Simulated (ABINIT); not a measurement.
Positron calculation, with input and output: PbSe (part 1 of 2)

PbSe (Fm-3m, 2 atoms in the cell), computed with Kohn-Sham DFT of a periodic cell, PBEsol, JTH PAW PBE v2.0, no spin polarisation (ABINIT 10.8.3).

The structure derives from an entry of the Crystallography Open Database.

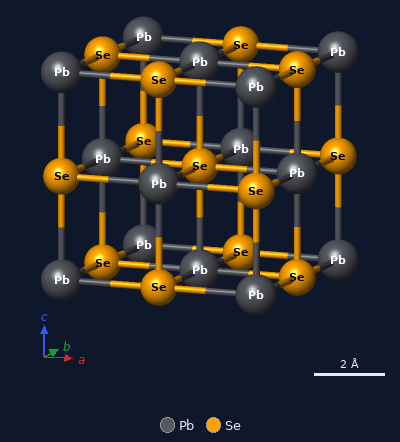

The structure as given in the input (ball-and-stick view of the cell 4 times as large as that of the calculation, set on its symmetry axes, seen slightly off an axis).

**Input file**
```
ndtset 2

pp_dirpath "./"
pseudos "Pb.GGA_PBE-JTH.xml, Se.GGA_PBE-JTH.xml"

acell 3*1.0 Angstrom
rprim
     0.0000000000     3.0499925000     3.0499925000
     3.0499925000     0.0000000000     3.0499925000
     3.0499925000     3.0499925000     0.0000000000
ntypat 2
znucl 82 34
natom 2
typat 1 2
chkprim 0
chksymtnons 0
tolsym 1.0e-6
xred
            0.0            0.0            0.0
            1/2            1/2            1/2

ecut 12.0
pawecutdg 24.0
ecutsm 0.5

ixc -116133

nstep 80

iomode 3
prteig 0
prtebands 0
prtwf 0

kptopt1 1
ngkpt1 6 6 6
nshiftk1 1
shiftk1 0.0 0.0 0.0
nband1 14
occopt1 3
tsmear1 0.00183747
tolvrs1 1.0e-10
prtden1 1

positron2 1
ixcpositron2 31
getden2 1
kptopt2 0
nkpt2 1
kpt2 0.0 0.0 0.0
nband2 1
occopt2 2
occ2 1.0
posocc2 1.0
toldfe2 1.0e-9
optforces2 0
optstress2 0
prtden2 0
```

Command:
```bash
abinit run.abi > log 2>&1
```

**Output**
```
.Version 10.8.3 of ABINIT
 DATASET    1 : space group Fm -3 m (#225); Bravais cF (face-center cubic)
================================================================================
 Values of the parameters that define the memory need for DATASET  1.
     intxc =       0    ionmov =       0      iscf =      17    lmnmax =      18
     lnmax =       6     mgfft =      27  mpssoang =       3    mqgrid =    3001
     natom =       2  nloc_mem =       2    nspden =       1   nspinor =       1
    nsppol =       1      nsym =      48    n1xccc =       1    ntypat =       2
    occopt =       3   xclevel =       2
       mpw =         773          nfft =       19683          nkpt =          16
 PAW method is used; the additional fine FFT grid is defined by:
   mgfftf=        36    nfftf =     46656
================================================================================
================================================================================

 DATASET    2 : space group Fm -3 m (#225); Bravais cF (face-center cubic)
================================================================================
 Values of the parameters that define the memory need for DATASET  2.
     intxc =       0    ionmov =       0      iscf =      17    lmnmax =      18
     lnmax =       6     mgfft =      27  mpssoang =       3    mqgrid =    3001
     natom =       2  nloc_mem =       2    nspden =       1   nspinor =       1
    nsppol =       1      nsym =      48    n1xccc =       1    ntypat =       2
    occopt =       2   xclevel =       2
       mpw =         375          nfft =       19683          nkpt =           1
 PAW method is used; the additional fine FFT grid is defined by:
   mgfftf=        36    nfftf =     46656
================================================================================
================================================================================

--------------------------------------------------------------------------------
------------- Echo of variables that govern the present computation ------------
--------------------------------------------------------------------------------
 -outvars: echo values of preprocessed input variables --------
            acell      1.8897261259E+00  1.8897261259E+00  1.8897261259E+00 Bohr
              amu      2.07200000E+02  7.89600000E+01
          chkprim           0
      chksymtnons           0
             ecut      1.20000000E+01 Hartree
           ecutsm      5.00000000E-01 Hartree
           getden1          0
           getden2          1
              ixc     -116133
      ixcpositron1          1
      ixcpositron2         31
           jdtset        1    2
           kptopt1          1
           kptopt2          0
         kptrlatt        6    0    0      0    6    0      0    0    6
          kptrlen1     4.89061963E+01
          kptrlen2     3.00000000E+01
            natom           2
            nband1         14
            nband2          1
           ndtset           2
            ngfft          27      27      27
          ngfftdg          36      36      36
             nkpt1         16
             nkpt2          1
            nstep          80
             nsym          48
           ntypat           2
           occopt1          3
           occopt2          2
        optforces1          2
        optforces2          0
        optstress1          1
        optstress2          0
        pawecutdg      2.40000000E+01 Hartree
         positron1          0
         positron2          1
           prtden1          1
           prtden2          0
        prtebands           0
           prteig           0
            prtwf           0
            rprim      0.0000000000E+00  3.0499925000E+00  3.0499925000E+00
                       3.0499925000E+00  0.0000000000E+00  3.0499925000E+00
                       3.0499925000E+00  3.0499925000E+00  0.0000000000E+00
           shiftk1     0.00000000E+00  0.00000000E+00  0.00000000E+00
           shiftk2     5.00000000E-01  5.00000000E-01  5.00000000E-01
          spgroup         225
           toldfe1     0.00000000E+00 Hartree
           toldfe2     1.00000000E-09 Hartree
           tolsym      1.00000000E-06
           tolvrs1     1.00000000E-10
           tolvrs2     0.00000000E+00
           tsmear1     1.83747000E-03 Hartree
           tsmear2     1.00000000E-02 Hartree
            typat      1  2
           useylm           1
           xangst      0.0000000000E+00  0.0000000000E+00  0.0000000000E+00
                       3.0499925000E+00  3.0499925000E+00  3.0499925000E+00
            xcart      0.0000000000E+00  0.0000000000E+00  0.0000000000E+00
                       5.7636505111E+00  5.7636505111E+00  5.7636505111E+00
             xred      0.0000000000E+00  0.0000000000E+00  0.0000000000E+00
                       5.0000000000E-01  5.0000000000E-01  5.0000000000E-01
            znucl       82.00000   34.00000

================================================================================

 chkinp: Checking input parameters for consistency, jdtset=   1.

 chkinp: Checking input parameters for consistency, jdtset=   2.

================================================================================
== DATASET  1 ==================================================================

--- !DatasetInfo
iteration_state: {dtset: 1, }
dimensions: {natom: 2, nkpt: 16, mband: 14, nsppol: 1, nspinor: 1, nspden: 1, mpw: 773, }
cutoff_energies: {ecut:  12.0, pawecutdg:  24.0, }
electrons: {nelect:   2.00000000E+01, charge:   0.00000000E+00, occopt:   3.00000000E+00, tsmear:   1.83747000E-03, }
meta: {optdriver: 0, ionmov: 0, optcell: 0, iscf: 17, paral_kgb: 0, }
...

 Real(R)+Recip(G) space primitive vectors, cartesian coordinates (Bohr,Bohr^-1):
 R(1)=  0.0000000  5.7636505  5.7636505  G(1)= -0.0867506  0.0867506  0.0867506
 R(2)=  5.7636505  0.0000000  5.7636505  G(2)=  0.0867506 -0.0867506  0.0867506
 R(3)=  5.7636505  5.7636505  0.0000000  G(3)=  0.0867506  0.0867506 -0.0867506
 Unit cell volume ucvol=  3.8293310E+02 bohr^3
 Angles (23,13,12)=  6.00000000E+01  6.00000000E+01  6.00000000E+01 degrees

 Coarse grid specifications (used for wave-functions):

 getcut: wavevector=  0.0000  0.0000  0.0000  ngfft=  27  27  27
         ecut(hartree)=     12.000   => boxcut(ratio)=   2.04855

 Fine grid specifications (used for densities):

 getcut: wavevector=  0.0000  0.0000  0.0000  ngfft=  36  36  36
         ecut(hartree)=     24.000   => boxcut(ratio)=   2.00271

--- Pseudopotential description ------------------------------------------------
- pspini: atom type   1  psp file is ./Pb.GGA_PBE-JTH.xml
 Pseudopotential format is: paw10
 basis_size (lnmax)=  6 (lmn_size= 18), orbitals=   0   0   1   1   2   2
 Spheres core radius: rc_sph= 2.40264019
 Shapefunction is BESSEL type: shapef(r,l)=aa(1,l)*jl(q(1,l)*r)+aa(2,l)*jl(q(2,l)*r)
 Radius for shape functions =  2.00872932
 Compensation charge density is not taken into account in XC energy/potential

- pspini: atom type   2  psp file is ./Se.GGA_PBE-JTH.xml
 Pseudopotential format is: paw10
 basis_size (lnmax)=  4 (lmn_size=  8), orbitals=   0   0   1   1
 Spheres core radius: rc_sph= 2.21132333
 Shapefunction is BESSEL type: shapef(r,l)=aa(1,l)*jl(q(1,l)*r)+aa(2,l)*jl(q(2,l)*r)
 Radius for shape functions =  2.00656599
 Compensation charge density is not taken into account in XC energy/potential

   1.09479230E+03                                ecore*ucvol(ha*bohr**3)
--------------------------------------------------------------------------------

================================================================================

--- !BeginCycle
iteration_state: {dtset: 1, }
solver: {iscf: 17, nstep: 80, nline: 4, wfoptalg: 10, }
tolerances: {tolvrs: 1.00E-10, }
...

     iter   Etot(hartree)      deltaE(h)  residm     nres2
 ETOT  1  -70.405036186838    -7.041E+01 6.923E-01 9.141E-01
 ETOT  2  -70.862379311013    -4.573E-01 1.214E-01 6.372E-01
 ETOT  3  -70.855073845514     7.305E-03 1.859E-02 1.127E-01
 ETOT  4  -70.854620597935     4.532E-04 6.465E-04 1.776E-02
 ETOT  5  -70.854631267367    -1.067E-05 4.580E-04 1.948E-03
 ETOT  6  -70.854638680042    -7.413E-06 8.046E-04 1.057E-04
 ETOT  7  -70.854639777381    -1.097E-06 5.423E-05 3.126E-05
 ETOT  8  -70.854640243391    -4.660E-07 5.355E-05 2.527E-06
 ETOT  9  -70.854640236201     7.190E-09 2.107E-05 2.195E-07
 ETOT 10  -70.854640241086    -4.885E-09 1.848E-05 6.018E-09
 ETOT 11  -70.854640241389    -3.029E-10 1.050E-05 9.646E-10
 ETOT 12  -70.854640241413    -2.406E-11 1.441E-05 1.036E-10
 ETOT 13  -70.854640241417    -3.766E-12 5.970E-06 1.618E-12

 At SCF step   13       nres2   =  1.62E-12 < tolvrs=  1.00E-10 =>converged.

 Cartesian components of stress tensor (hartree/bohr^3)
  sigma(1 1)= -2.90816304E-07  sigma(3 2)=  0.00000000E+00
  sigma(2 2)= -2.90816304E-07  sigma(3 1)=  0.00000000E+00
  sigma(3 3)= -2.90816304E-07  sigma(2 1)=  0.00000000E+00

--- !ResultsGS
iteration_state: {dtset: 1, }
comment   : Summary of ground state results
lattice_vectors:
- [  0.0000000,   5.7636505,   5.7636505, ]
- [  5.7636505,   0.0000000,   5.7636505, ]
- [  5.7636505,   5.7636505,   0.0000000, ]
lattice_lengths: [   8.15103,    8.15103,    8.15103, ]
lattice_angles: [ 60.000,  60.000,  60.000, ] # degrees, (23, 13, 12)
lattice_volume:   3.8293310E+02
convergence: {deltae: -3.766E-12, res2:  1.618E-12, residm:  5.970E-06, diffor: null, }
etotal    :  -7.08546402E+01
entropy   :   0.00000000E+00
fermie    :   1.45462878E-01
cartesian_stress_tensor: # hartree/bohr^3
- [ -2.90816304E-07,   0.00000000E+00,   0.00000000E+00, ]
- [  0.00000000E+00,  -2.90816304E-07,   0.00000000E+00, ]
- [  0.00000000E+00,   0.00000000E+00,  -2.90816304E-07, ]
pressure_GPa:   8.5561E-03
xred      :
- [  0.0000E+00,   0.0000E+00,   0.0000E+00, Pb]
- [  5.0000E-01,   5.0000E-01,   5.0000E-01, Se]
cartesian_forces: # hartree/bohr
- [ -0.00000000E+00,  -0.00000000E+00,  -0.00000000E+00, ]
- [ -0.00000000E+00,  -0.00000000E+00,  -0.00000000E+00, ]
force_length_stats: {min:   0.00000000E+00, max:   0.00000000E+00, mean:   0.00000000E+00, }
...

 Integrated electronic density in atomic spheres:
 ------------------------------------------------
 Atom  Sphere_radius  Integrated_density
    1        2.40264         11.30809868
    2        2.21132          3.89057432

================================================================================

 ----iterations are completed or convergence reached----

 Mean square residual over all n,k,spin=   31.684E-09; max=  59.705E-07
 reduced coordinates (array xred) for    2 atoms
       0.000000000000      0.000000000000      0.000000000000
       0.500000000000      0.500000000000      0.500000000000
 rms dE/dt=  0.0000E+00; max dE/dt=  0.0000E+00; dE/dt below (all hartree)
    1       0.000000000000      0.000000000000      0.000000000000
    2       0.000000000000      0.000000000000      0.000000000000

 cartesian coordinates (angstrom) at end:
    1      0.00000000000000     0.00000000000000     0.00000000000000
    2      3.04999250000000     3.04999250000000     3.04999250000000

 cartesian forces (hartree/bohr) at end:
    1     -0.00000000000000    -0.00000000000000    -0.00000000000000
    2     -0.00000000000000    -0.00000000000000    -0.00000000000000
 frms,max,avg= 0.0000000E+00 0.0000000E+00   0.000E+00  0.000E+00  0.000E+00 h/b
```
